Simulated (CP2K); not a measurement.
# ScF3: 6 runs along one coordinate

System: ScF3 (4 atoms in the cell).
Method: Kohn-Sham DFT of a periodic cell, LDA, GTH-PADE with UZH-TZVP basis, no spin polarisation (CP2K 2026.2).

The 6 runs differ only in the geometry, by an even scaling of the cell at fixed fractional positions. The structure derives from an entry of the Crystallography Open Database.

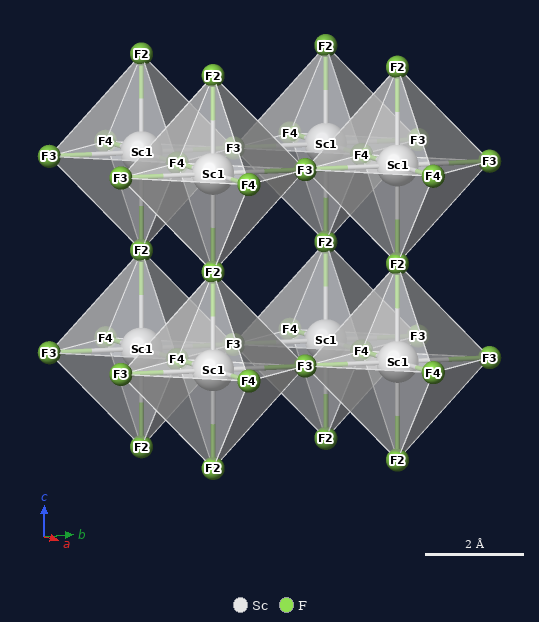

Figure 1. The structure of run 4 (polyhedral view of the cell of the calculation, seen slightly off an axis; polyhedra are completed across the faces of the cell; atoms are numbered from 1 in the order of the input). An atom can appear more than once, as a periodic image.

**Input of run 4**
```
&GLOBAL
  PROJECT scf3_eos
  RUN_TYPE ENERGY_FORCE
  PRINT_LEVEL LOW
&END GLOBAL
&FORCE_EVAL
  METHOD QS
  STRESS_TENSOR ANALYTICAL
  &DFT
    BASIS_SET_FILE_NAME BASIS_MOLOPT_UZH
    POTENTIAL_FILE_NAME GTH_POTENTIALS
    WFN_RESTART_FILE_NAME previous-RESTART.kp
    &MGRID
      CUTOFF 750
      REL_CUTOFF 60
      NGRIDS 4
    &END MGRID
    &QS
      METHOD GPW
      EPS_DEFAULT 1.0E-9
    &END QS
    &KPOINTS
      SCHEME MONKHORST-PACK 7 7 7
      GAMMA_CENTERED T
      SYMMETRY T
      SYMMETRY_BACKEND SPGLIB
    &END KPOINTS
    &SCF
      SCF_GUESS RESTART
      EPS_SCF 1.0E-6
      MAX_SCF 100
      ADDED_MOS 17
      CHOLESKY OFF
      EPS_EIGVAL 1.0E-7
      &DIAGONALIZATION ON
        ALGORITHM STANDARD
      &END DIAGONALIZATION
      &MIXING ON
        METHOD BROYDEN_MIXING
        ALPHA 0.4
        BETA 1.5
        NBUFFER 8
      &END MIXING
      &SMEAR ON
        METHOD FERMI_DIRAC
        ELECTRONIC_TEMPERATURE 580.23
      &END SMEAR
    &END SCF
    &XC
      &XC_FUNCTIONAL
        &LDA_X
        &END LDA_X
        &LDA_C_PW
        &END LDA_C_PW
      &END XC_FUNCTIONAL
    &END XC
    &PRINT
      &KPOINTS ON
      &END KPOINTS
      &MULLIKEN ON
      &END MULLIKEN
      &MO ON
        ENERGIES T
        OCCUPATION_NUMBERS T
        &EACH
          QS_SCF 0
        &END EACH
        ADD_LAST NUMERIC
      &END MO
    &END PRINT
  &END DFT
  &SUBSYS
    &CELL
      A 4.0390232910 0.0000000000 0.0000000000
      B 0.0000000000 4.0390232910 0.0000000000
      C 0.0000000000 0.0000000000 4.0390232910
      PERIODIC XYZ
    &END CELL
    &COORD
      SCALED
      Sc  0.0000000000 0.0000000000 0.0000000000
      F   0.0000000000 0.0000000000 0.5000000000
      F   0.0000000000 0.5000000000 0.0000000000
      F   0.5000000000 0.0000000000 0.0000000000
    &END COORD
    &KIND Sc
      BASIS_SET TZVP-MOLOPT-PBE-GTH-q11
      POTENTIAL GTH-PADE-q11
    &END KIND
    &KIND F
      BASIS_SET TZVP-MOLOPT-PBE-GTH-q7
      POTENTIAL GTH-PADE-q7
    &END KIND
    &PRINT
      &ATOMIC_COORDINATES ON
      &END ATOMIC_COORDINATES
      &CELL ON
      &END CELL
    &END PRINT
  &END SUBSYS
  &PRINT
    &FORCES ON
    &END FORCES
    &STRESS_TENSOR ON
    &END STRESS_TENSOR
  &END PRINT
&END FORCE_EVAL
```

Command:
```bash
OMP_NUM_THREADS=1 mpirun -n 3 cp2k.psmp -i scf3_eos.inp -o scf3_eos.out
```

Run 2 differs from it as follows:
```diff
-      A 4.0390232910 0.0000000000 0.0000000000
-      B 0.0000000000 4.0390232910 0.0000000000
-      C 0.0000000000 0.0000000000 4.0390232910
+      A 3.9582210551 0.0000000000 0.0000000000
+      B 0.0000000000 3.9582210551 0.0000000000
+      C 0.0000000000 0.0000000000 3.9582210551
```

**Results, with one run withheld**

| run | volume per atom (Å³) | free energy per atom, from the lowest run given (meV) | pressure (GPa) | gap on the mesh (eV) |
| --- | --- | --- | --- | --- |
| 1 | 15.181 | 5.22 | 3.73 | 6.48 |
| 2 | 15.504 | ? | ? | ? |
| 3 | 15.827 | 0.00 | −0.96 | 6.27 |
| 4 | 16.473 | 11.73 | −4.71 | 6.06 |
| 5 | 16.796 | 22.86 | −6.30 | 5.96 |
| 6 | 17.119 | 37.01 | −7.71 | 5.86 |

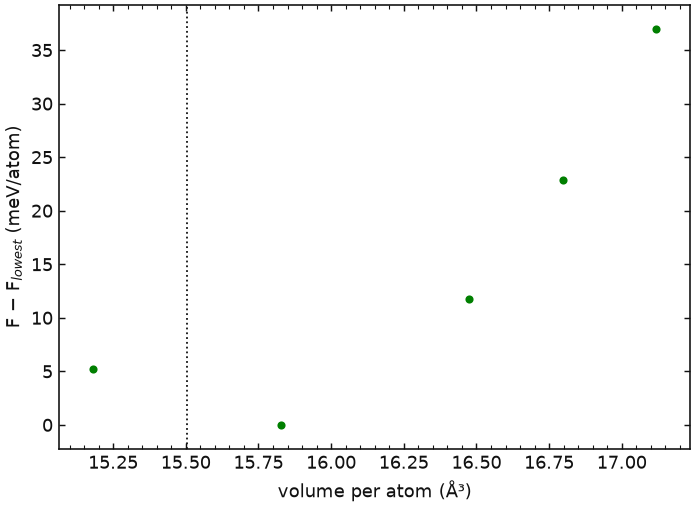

Figure 2. Free energy per atom of the runs given; the dotted line marks run 2.

Fit the runs given and predict run 2.

A cubic polynomial in V^(−2/3) (the Birch–Murnaghan form), fitted to the 5 runs given, misses them by under 0.01 meV per atom. With x = V^(−2/3) − 0.15585 Å⁻², it reads F = 6.0641 − 3448.2 x + 4.5455e+05 x² + 6.4973e+05 x³ (meV per atom). At run 2 it gives 0.25 meV per atom, and the run itself gives 0.25. The slope of the fit gives a pressure −dF/dV of 1.25 GPa there, and the run prints 1.25 GPa. The fit has its minimum at 15.682 Å³ per atom, where V d²F/dV² gives 107 GPa: the bulk modulus at this level, since symmetry fixes the shape and the positions. The gap on the mesh goes, without turning, from 6.48 eV in run 1 to 5.86 eV in run 6; run 2 has 6.37 eV. These are gaps of this functional on this mesh, which can miss the band edges; they aren't the measured gap.

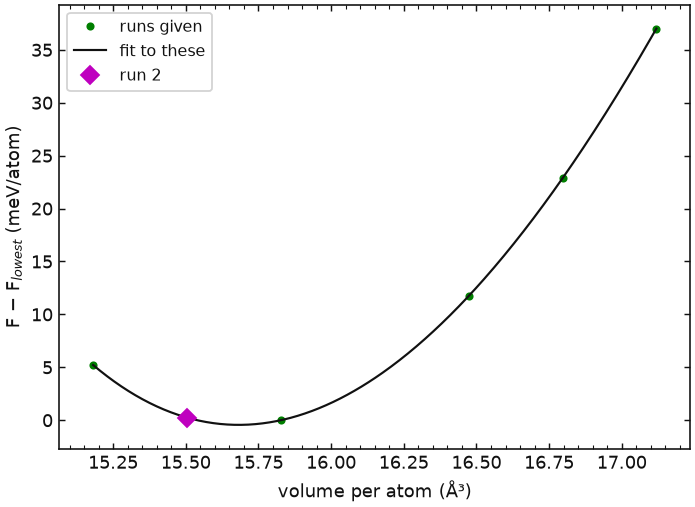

Figure 3. The fit and the withheld run.

**Some lines of the output (run 2)**
```
[...]
 MO| Band gap:            0.297254 a.u.          8.088688 eV
 MO| Band gap:            0.287665 a.u.          7.827752 eV
 MO| Band gap:            0.275983 a.u.          7.509885 eV
 MO| Band gap:            0.271069 a.u.          7.376171 eV
 MO| Band gap:            0.281613 a.u.          7.663071 eV
 MO| Band gap:            0.270111 a.u.          7.350088 eV
 MO| Band gap:            0.264819 a.u.          7.206094 eV
 MO| Band gap:            0.264928 a.u.          7.209051 eV
 MO| Band gap:            0.261034 a.u.          7.103091 eV
 MO| Band gap:            0.256241 a.u.          6.972670 eV
 MO| Band gap:            0.282980 a.u.          7.700264 eV
 MO| Band gap:            0.272527 a.u.          7.415841 eV
 MO| Band gap:            0.267435 a.u.          7.277286 eV
 MO| Band gap:            0.264600 a.u.          7.200124 eV
```

Run times: 6 timed runs behind this (LDA single point; inputs of 4 atoms) took 32 to 48 s of wall time each (median 42 s), on 3 MPI ranks of Intel Xeon at 2.7 GHz. The hosts were shared with other jobs, which can slow a run.
